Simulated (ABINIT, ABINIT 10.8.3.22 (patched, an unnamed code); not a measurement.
## BeS (F-43m): one start, several treatments of the self-energy

Aim: compare treatments of exchange, screening and correlation for the gap of BeS (F-43m).

Calculated with ABINIT 10.8.3.22 (patched build); PBE and many-body steps on it, plane waves.

The database entry behind the starting cell differs from later determinations by our own check (0.1 to 0.3 % short, probably kX units), so it need not match the best structure at ambient conditions.

**1. The structure**

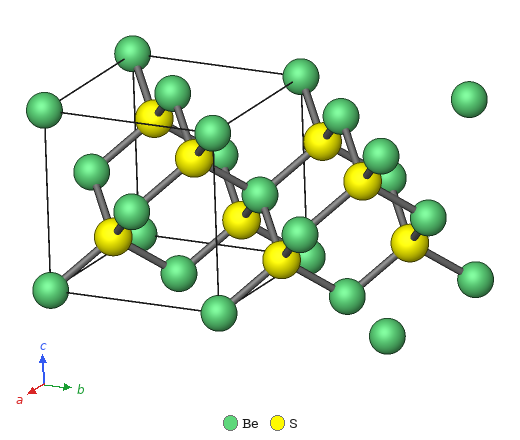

The cell as given, slightly off an axis (beryllium green, sulfur yellow). 1×2×1 cells are drawn. This picture shows the conventional cell, with its axes. Bonds to atoms that aren't drawn are left out. Some periodic images of atoms are drawn too.

The cell and positions come from the Crystallography Open Database and are kept as given unless a step says otherwise.

**2. Empty states on the mesh, 4×4×4 mesh, 98 bands**

This step: ABINIT 10.8.3.22 (patched build); DFT, PBE, plane waves, norm-conserving pseudopotentials.

The sums over transitions need many empty states on a uniform mesh; this step solves for them.

run.abi reads:

```
acell 3*1.0 Angstrom
rprim 
  0.000000000000 2.425000000000 2.425000000000
  2.425000000000 -0.000000000000 2.425000000000
  2.425000000000 2.425000000000 -0.000000000000
ntypat 2
znucl 4 16
natom 2
typat 1 2
xred 
  0.000000000000 0.000000000000 0.000000000000
  0.250000000000 0.250000000000 0.250000000000
pp_dirpath "pseudos"
pseudos "Be.upf, S.upf"
ecut 38
ngkpt 4 4 4
nshiftk 1
shiftk 0 0 0
kptopt 1
chksymbreak 0
iscf -2
irdden 1
istwfk *1
nband 98
nbdbuf 8
tolwfr 1e-09
nstep 60
prtvol 0
indata_prefix "in"
outdata_prefix "out"
tmpdata_prefix "tmp"
```

Command:

```sh
> abinit run.abi > log
```

Numbers of over 12 decimals in the logs are rounded to 6 here.

The log of the run:

```text
.Version 10.8.3.22 of ABINIT. v10.8.2 released Aug 2026.

 Symmetries : space group F-4 3 m (#216); Bravais cF (face-center cubic)
[... echo of the input left out ...]
== DATASET  1 ==================================================================
-   mpi_nproc: 1, omp_nthreads: -1 (-1 if OMP is not activated)

--- !DatasetInfo
iteration_state: {dtset: 1, }
dimensions: {natom: 2, nkpt: 8, mband: 98, nsppol: 1, nspinor: 1, nspden: 1, mpw: 2180, }
cutoff_energies: {ecut:  38.0, pawecutdg:  -1.0, }
[...]
4.15247    4.15247    4.15247    4.20273    4.20273    4.21018    4.21018    4.21018
   4.26094    4.26094    4.27173    4.33825    4.33825    4.33825    4.42928    4.42944
   4.43058    4.45557
 prteigrs : prtvol=0 or 1, do not print more k-points.

== END DATASET(S) ==============================================================
================================================================================

 -outvars: echo values of variables after computation  --------
            nband          98
             nkpt           8
          spgroup         216
 [... the other variables as echoed above ...]

 Calculation completed.
```

Elapsed: 55 s, on 1 MPI rank of Arm Neoverse N1, shared host; peak memory 0.08 GiB.

Numbers from this step:

| Item | Value |
| --- | --- |
| gap | 3.114 eV |
| k of the valence top | 0, 0, 0 |
| k of the conduction bottom | 0.5, 0.5, 0 |
| least direct gap | 5.664 eV |
| k points computed | 8 |
| lowest point of the top converged band, above the valence top | 105.8294 eV |

On this mesh the gap is 3.114 eV.

The density comes from a self-consistent run that is not shown.

**3. Screening, 4×4×4 mesh, 39 bands, screening to 141.5 eV**

The RPA dielectric matrix is built and inverted for each q.

This step: RPA screening on PBE, plane waves, norm-conserving pseudopotentials.

Edit run.abi of step 2 so:

```diff
@@ -20,10 +20,11 @@
 chksymbreak 0
-iscf -2
-irdden 1
 istwfk *1
-nband 98
-nbdbuf 8
-tolwfr 1e-09
-nstep 60
-prtvol 0
+occopt 1
+irdwfk 1
+optdriver 3
+nband 39
+ecuteps 5.2
+inclvkb 2
+awtr 1
+symchi 1
 indata_prefix "in"
```

Command:

```sh
> abinit run.abi > log
```

The log of the run:

```text
.Version 10.8.3.22 of ABINIT. v10.8.2 released Aug 2026.

 Symmetries : space group F-4 3 m (#216); Bravais cF (face-center cubic)
[... echo of the input left out ...]
== DATASET  1 ==================================================================
-   mpi_nproc: 1, omp_nthreads: -1 (-1 if OMP is not activated)

--- !DatasetInfo
iteration_state: {dtset: 1, }
dimensions: {natom: 2, nkpt: 8, mband: 39, nsppol: 1, nspinor: 1, nspden: 1, mpw: 2180, }
cutoff_energies: {ecut:  38.0, pawecutdg:  -1.0, }
electrons: {nelect:   1.00000000E+01, charge:   0.00000000E+00, occopt:   1.00000000E+00, tsmear:   1.00000000E-02, }

 SCREENING: Calculation of the susceptibility and dielectric matrices

 Based on a program developped by R.W. Godby, V. Olevano, G. Onida, and L. Reining.
 Incorporated in ABINIT by V. Olevano, G.-M. Rignanese, and M. Torrent.
.Using double precision arithmetic ; gwpc =  8

[... cell and pseudopotentials left out ...]
--------------------------------------------------------------------------------

 ==== K-mesh for the wavefunctions ====
 Number of points in the irreducible wedge :     8
[... list of points left out ...]
 Together with 24 symmetry operations and time-reversal symmetry
 yields    64 points in the full Brillouin Zone.

 ==== Q-mesh for the screening function ====
 Number of points in the irreducible wedge :     8
[... list of points left out ...]
 Together with 24 symmetry operations and time-reversal symmetry
 yields    64 points in the full Brillouin Zone.

 setmesh: FFT mesh size selected  =    25x   25x   25
          total number of points  =        15625

 vcoul_init : cutoff-mode = AUXILIARY_FUNCTION
 q-points for optical limit:   1
     1)      0.000010    0.000020    0.000030

- screening: taking advantage of time-reversal symmetry
- Maximum band index for partially occupied states nbvw = 5
- Remaining bands to be divided among processors   nbcw = 34
- Number of bands treated by each node ~34

 Number of electrons calculated from density =   10.0000; Expected =   10.0000
 average of density, n =  0.051956
 r_s =    1.6625
 omega_plasma =   21.9874 [eV]

 calculating chi0 at frequencies [eV] :
  1    0.000000E+00    0.000000E+00
  2    0.000000E+00    2.198744E+01

--------------------------------------------------------------------------------
  q-point number  1        q = ( 0.000000, 0.000000, 0.000000) [r.l.u.]
--------------------------------------------------------------------------------
[... chi0 elements left out ...]
 For q-point:  0.000010 0.000020 0.000030
  dielectric constant =   5.7309
  dielectric constant without local fields =   6.6341

  Average fulfillment of the sum rule on Im[epsilon] for q-point    1 :     62.58  [%]
[... wings left out ...]
  q-point number  2        q = ( 0.250000, 0.000000, 0.000000) [r.l.u.]
--------------------------------------------------------------------------------
[... chi0 elements left out ...]
  Average fulfillment of the sum rule on Im[epsilon] for q-point    2 :     75.74  [%]

 [... 6 further q-points ...]
```

Wall time 16 s (1 MPI rank); peak memory 0.15 GiB.

This step gave:

```
ε∞ with local fields, on this mesh, along the program's q direction : 5.731
the same without local fields                                       : 6.634
plasma frequency                                                    : 21.99 eV
plane waves in the screening matrix                                 : 113
```

Local fields lower ε∞ by 14 %. On a Γ-centred mesh this coarse the value itself is usually too large, while a short band sum pulls it down.

**4. G0W0, Godby-Needs plasmon pole**

The self-energy is evaluated for the states that the input lists, and the levels follow from it, in one-shot runs by the linearised quasiparticle equation.

This step: G0W0 on PBE, plane waves, norm-conserving pseudopotentials.

Edit run.abi of step 3 so:

```diff
@@ -23,8 +23,17 @@
 irdwfk 1
-optdriver 3
+optdriver 4
 nband 39
+gwcalctyp 0
+ecutsigx 38
+symsigma 1
+nkptgw 2
+kptgw 
+  0.0000000000 0.0000000000 0.0000000000
+  0.5000000000 0.5000000000 0.0000000000
+bdgw 
+  3 8
+  4 7
 ecuteps 5.2
-inclvkb 2
-awtr 1
-symchi 1
+irdscr 1
+ppmodel 1
 indata_prefix "in"
```

Command:

```sh
> abinit run.abi > log
```

The log of the run:

```text
.Version 10.8.3.22 of ABINIT. v10.8.2 released Aug 2026.

 Symmetries : space group F-4 3 m (#216); Bravais cF (face-center cubic)
[... echo of the input left out ...]
== DATASET  1 ==================================================================
-   mpi_nproc: 1, omp_nthreads: -1 (-1 if OMP is not activated)

--- !DatasetInfo
iteration_state: {dtset: 1, }
dimensions: {natom: 2, nkpt: 8, mband: 39, nsppol: 1, nspinor: 1, nspden: 1, mpw: 2180, }
cutoff_energies: {ecut:  38.0, pawecutdg:  -1.0, }
electrons: {nelect:   1.00000000E+01, charge:   0.00000000E+00, occopt:   1.00000000E+00, tsmear:   1.00000000E-02, }

 SIGMA: Calculation of the GW corrections

 Based on a program developped by R.W. Godby, V. Olevano, G. Onida, and L. Reining.
 Incorporated in ABINIT by V. Olevano, G.-M. Rignanese, and M. Torrent.
.Using double precision arithmetic ; gwpc =  8

[... cell and pseudopotentials left out ...]
--------------------------------------------------------------------------------

 ==== K-mesh for the wavefunctions ====
 Number of points in the irreducible wedge :     8
[... list of points left out ...]
 Together with 24 symmetry operations and time-reversal symmetry
 yields    64 points in the full Brillouin Zone.

 ==== Q-mesh for screening function ====
 Number of points in the irreducible wedge :     8
[... list of points left out ...]
 Together with 24 symmetry operations and time-reversal symmetry
 yields    64 points in the full Brillouin Zone.

 vcoul_init : cutoff-mode = AUXILIARY_FUNCTION
 q-points for optical limit:   1
     1)      0.000010    0.000020    0.000030
 setmesh: FFT mesh size selected  =    36x   36x   36
          total number of points  =        46656

 Number of electrons calculated from density =   10.0000; Expected =   10.0000
 average of density, n =  0.051956
 r_s =    1.6625
 omega_plasma =   21.9874 [eV]

 === KS Band Gaps ===
  >>>> For spin  1
   Minimum direct gap =   5.6639 [eV], located at k-point      :   0.0000  0.0000  0.0000
   Fundamental gap    =   3.1135 [eV], Top of valence bands at :   0.0000  0.0000  0.0000
                                       Bottom of conduction at :   0.5000  0.5000  0.0000
 SIGMA fundamental parameters:
 PLASMON POLE MODEL  1
 number of plane-waves for SigmaX                 2109
 number of plane-waves for SigmaC and W            113
 number of plane-waves for wavefunctions          2109
 number of bands                                    39
 number of independent spin polarizations            1
 number of spinorial components                      1
 number of k-points in IBZ                           8
 number of q-points in IBZ                           8
 number of symmetry operations                      24
 number of k-points in BZ                           64
 number of q-points in BZ                           64
 number of frequencies for dSigma/dE                 9
 frequency step for dSigma/dE [eV]                0.25
 number of omega for Sigma on real axis              0
 max omega for Sigma on real axis  [eV]           0.00
 zcut for avoiding poles [eV]                     0.10

 EPSILON^-1 parameters (SCR file):
 dimension of the eps^-1 matrix on file            113
 dimension of the eps^-1 matrix used               113
 number of plane-waves for wavefunctions          2109
 number of bands                                    39
 number of q-points in IBZ                           8
 number of frequencies                               2
 number of real frequencies                          1
 number of imag frequencies                          1

 matrix elements of self-energy operator (all in [eV])

 Perturbative Calculation

--- !SelfEnergy_ee
iteration_state: {dtset: 1, }
kpoint     : [   0.000,    0.000,    0.000, ]
spin       : 1
KS_gap     :    5.664
QP_gap     :    7.469
Delta_QP_KS:    1.805
data: !SigmaeeData |
     Band     E0 <VxcDFT>   SigX SigC(E0)      Z dSigC/dE  Sig(E)    E-E0       E
        3   3.822 -13.734 -16.694   2.016   0.796  -0.257 -14.485  -0.751   3.071
        4   3.822 -13.734 -16.694   2.016   0.796  -0.257 -14.485  -0.751   3.071
        5   3.822 -13.734 -16.694   2.016   0.796  -0.257 -14.485  -0.751   3.071
        6   9.486 -11.063  -5.752  -4.016   0.813  -0.230 -10.010   1.054  10.539
        7   9.486 -11.063  -5.752  -4.016   0.813  -0.230 -10.010   1.054  10.539
        8   9.486 -11.063  -5.752  -4.016   0.813  -0.230 -10.010   1.054  10.539

--- !SelfEnergy_ee
iteration_state: {dtset: 1, }
kpoint     : [   0.500,    0.500,    0.000, ]
spin       : 1
KS_gap     :    5.752
QP_gap     :    7.239
Delta_QP_KS:    1.487
data: !SigmaeeData |
     Band     E0 <VxcDFT>   SigX SigC(E0)      Z dSigC/dE  Sig(E)    E-E0       E
        4   1.183 -12.598 -16.427   2.642   0.785  -0.273 -13.530  -0.932   0.251
        5   1.183 -12.598 -16.427   2.642   0.785  -0.273 -13.530  -0.932   0.251
        6   6.935  -9.342  -5.026  -3.643   0.826  -0.211  -8.787   0.555   7.491
        7   8.740 -10.497  -5.690  -3.797   0.819  -0.221  -9.669   0.828   9.568

== END DATASET(S) ==============================================================
================================================================================

 -outvars: echo values of variables after computation  --------
           etotal      0.0000000000E+00
            nband          39
             nkpt           8
          spgroup         216
 [... the other variables as echoed above ...]

 Calculation completed.
```

Run time: 7.8 s. Hardware: 1 MPI rank; peak memory 0.15 GiB.

This step gave:

```yaml
g0w0_gap_on_the_points_computed: 4.42 eV
starting_gap_on_the_mesh: 3.114 eV
k_of_the_valence_top: 0, 0, 0
k_of_the_conduction_bottom: 0.5, 0.5, 0
z_at_the_valence_top: 0.796
z_at_the_conduction_bottom: 0.826
least_direct_g0w0_gap_on_the_computed_points: 7.240 eV
```

The gap on the mesh goes from 3.11 eV to 4.42 eV, a correction of +1.31 eV.

**5. G0W0, Hybertsen-Louie plasmon pole**

Edit run.abi of step 4 so:

```diff
@@ -37,3 +37,3 @@
 irdscr 1
-ppmodel 1
+ppmodel 2
 indata_prefix "in"
```

Command:

```sh
> abinit run.abi > log
```

The log of the run:

```text
.Version 10.8.3.22 of ABINIT. v10.8.2 released Aug 2026.

 Symmetries : space group F-4 3 m (#216); Bravais cF (face-center cubic)
[... echo of the input left out ...]
== DATASET  1 ==================================================================
-   mpi_nproc: 1, omp_nthreads: -1 (-1 if OMP is not activated)

--- !DatasetInfo
iteration_state: {dtset: 1, }
dimensions: {natom: 2, nkpt: 8, mband: 39, nsppol: 1, nspinor: 1, nspden: 1, mpw: 2180, }
cutoff_energies: {ecut:  38.0, pawecutdg:  -1.0, }
electrons: {nelect:   1.00000000E+01, charge:   0.00000000E+00, occopt:   1.00000000E+00, tsmear:   1.00000000E-02, }

 SIGMA: Calculation of the GW corrections

 Based on a program developped by R.W. Godby, V. Olevano, G. Onida, and L. Reining.
 Incorporated in ABINIT by V. Olevano, G.-M. Rignanese, and M. Torrent.
.Using double precision arithmetic ; gwpc =  8

[... cell and pseudopotentials left out ...]
--------------------------------------------------------------------------------

 ==== K-mesh for the wavefunctions ====
 Number of points in the irreducible wedge :     8
[... list of points left out ...]
 Together with 24 symmetry operations and time-reversal symmetry
 yields    64 points in the full Brillouin Zone.

 ==== Q-mesh for screening function ====
 Number of points in the irreducible wedge :     8
[... list of points left out ...]
 Together with 24 symmetry operations and time-reversal symmetry
 yields    64 points in the full Brillouin Zone.

 vcoul_init : cutoff-mode = AUXILIARY_FUNCTION
 q-points for optical limit:   1
     1)      0.000010    0.000020    0.000030
 setmesh: FFT mesh size selected  =    36x   36x   36
          total number of points  =        46656

 Number of electrons calculated from density =   10.0000; Expected =   10.0000
[...]
number of omega for Sigma on real axis              0
 max omega for Sigma on real axis  [eV]           0.00
 zcut for avoiding poles [eV]                     0.10

 EPSILON^-1 parameters (SCR file):
 dimension of the eps^-1 matrix on file            113
 dimension of the eps^-1 matrix used               113
 number of plane-waves for wavefunctions          2109
 number of bands                                    39
 number of q-points in IBZ                           8
 number of frequencies                               2
 number of real frequencies                          1
 number of imag frequencies                          1

 matrix elements of self-energy operator (all in [eV])

 Perturbative Calculation

--- !SelfEnergy_ee
iteration_state: {dtset: 1, }
kpoint     : [   0.000,    0.000,    0.000, ]
spin       : 1
KS_gap     :    5.664
QP_gap     :    7.427
Delta_QP_KS:    1.763
data: !SigmaeeData |
     Band     E0 <VxcDFT>   SigX SigC(E0)      Z dSigC/dE  Sig(E)    E-E0       E
        3   3.822 -13.734 -16.694   1.815   0.830  -0.204 -14.685  -0.951   2.871
        4   3.822 -13.734 -16.694   1.815   0.830  -0.204 -14.685  -0.951   2.871
        5   3.822 -13.734 -16.694   1.815   0.830  -0.204 -14.685  -0.951   2.871
[...]
--- !SelfEnergy_ee
iteration_state: {dtset: 1, }
kpoint     : [   0.500,    0.500,    0.000, ]
spin       : 1
KS_gap     :    5.752
QP_gap     :    7.388
Delta_QP_KS:    1.636
data: !SigmaeeData |
     Band     E0 <VxcDFT>   SigX SigC(E0)      Z dSigC/dE  Sig(E)    E-E0       E
[...]
6   6.935  -9.342  -5.026  -3.820   0.852  -0.174  -8.920   0.422   7.357
        7   8.740 -10.497  -5.690  -4.197   0.845  -0.183  -9.982   0.516   9.256

== END DATASET(S) ==============================================================
================================================================================

 -outvars: echo values of variables after computation  --------
           etotal      0.0000000000E+00
            nband          39
             nkpt           8
          spgroup         216
 [... the other variables as echoed above ...]

 Calculation completed.
```

It took 8.6 s on 1 MPI rank; peak memory 0.15 GiB.

This step gave:

```
G0W0 gap on the points computed              : 4.486 eV
starting gap on the mesh                     : 3.114 eV
k of the valence top                         : 0, 0, 0
k of the conduction bottom                   : 0.5, 0.5, 0
Z at the valence top                         : 0.83
Z at the conduction bottom                   : 0.852
least direct G0W0 gap on the computed points : 7.388 eV
```

Against G0W0 in ABINIT (4×4×4 mesh, 39 bands, screening to 141.5 eV, Godby-Needs plasmon pole), the gap moves by +0.066 eV.

**6. G0W0, Engel-Farid plasmon pole**

Edit run.abi of step 5 so:

```diff
@@ -37,3 +37,3 @@
 irdscr 1
-ppmodel 2
+ppmodel 4
 indata_prefix "in"
```

Command:

```sh
> abinit run.abi > log
```

The log of the run:

```text
.Version 10.8.3.22 of ABINIT. v10.8.2 released Aug 2026.

 Symmetries : space group F-4 3 m (#216); Bravais cF (face-center cubic)
[... echo of the input left out ...]
== DATASET  1 ==================================================================
-   mpi_nproc: 1, omp_nthreads: -1 (-1 if OMP is not activated)

--- !DatasetInfo
iteration_state: {dtset: 1, }
dimensions: {natom: 2, nkpt: 8, mband: 39, nsppol: 1, nspinor: 1, nspden: 1, mpw: 2180, }
cutoff_energies: {ecut:  38.0, pawecutdg:  -1.0, }
[...]
Band     E0 <VxcDFT>   SigX SigC(E0)      Z dSigC/dE  Sig(E)    E-E0       E
[...]
6   6.935  -9.342  -5.026  -3.798   0.837  -0.195  -8.909   0.433   7.368
        7   8.740 -10.497  -5.690  -3.944   0.832  -0.202  -9.779   0.718   9.459

== END DATASET(S) ==============================================================
================================================================================

 -outvars: echo values of variables after computation  --------
           etotal      0.0000000000E+00
            nband          39
             nkpt           8
          spgroup         216
 [... the other variables as echoed above ...]

 Calculation completed.
```

It took 5 s on 1 MPI rank; peak memory 0.15 GiB.

This step gave:

- G0W0 gap on the points computed: 4.491 eV
- starting gap on the mesh: 3.114 eV
- k of the valence top: 0, 0, 0
- k of the conduction bottom: 0.5, 0.5, 0
- least direct G0W0 gap on the computed points: 7.338 eV

Against G0W0 in ABINIT (4×4×4 mesh, 39 bands, screening to 141.5 eV, Godby-Needs plasmon pole), the gap moves by +0.071 eV.

[end of part 1 of 2]

[Paths, hosts, dates, memory and timing lines, banners, echoed tables and standing remarks are left out of the program output.]

[Logs are printed without paths, hosts, clocks, repeated set-up lines and the standing remarks that a program may print on its own settings, such as how far it seeks lower states.]

[Runs of the session that timed out or met a known fault of the program may be left out.]

[Hosts, paths, dates, database ids (printed as entryN), source tags and the programs' standing remarks are cut or masked in the printed files.]

[G0W0 gaps are taken among the corrected bands and points alone; a level outside them can change the order at an edge.]

[Where the unnamed code stands beside ABINIT at settings called matched, ABINIT's density can come from a denser mesh and the files from another edition; pairs whose starting gaps differed by over 0.03 eV were left out, so agreement reads better than it is.]
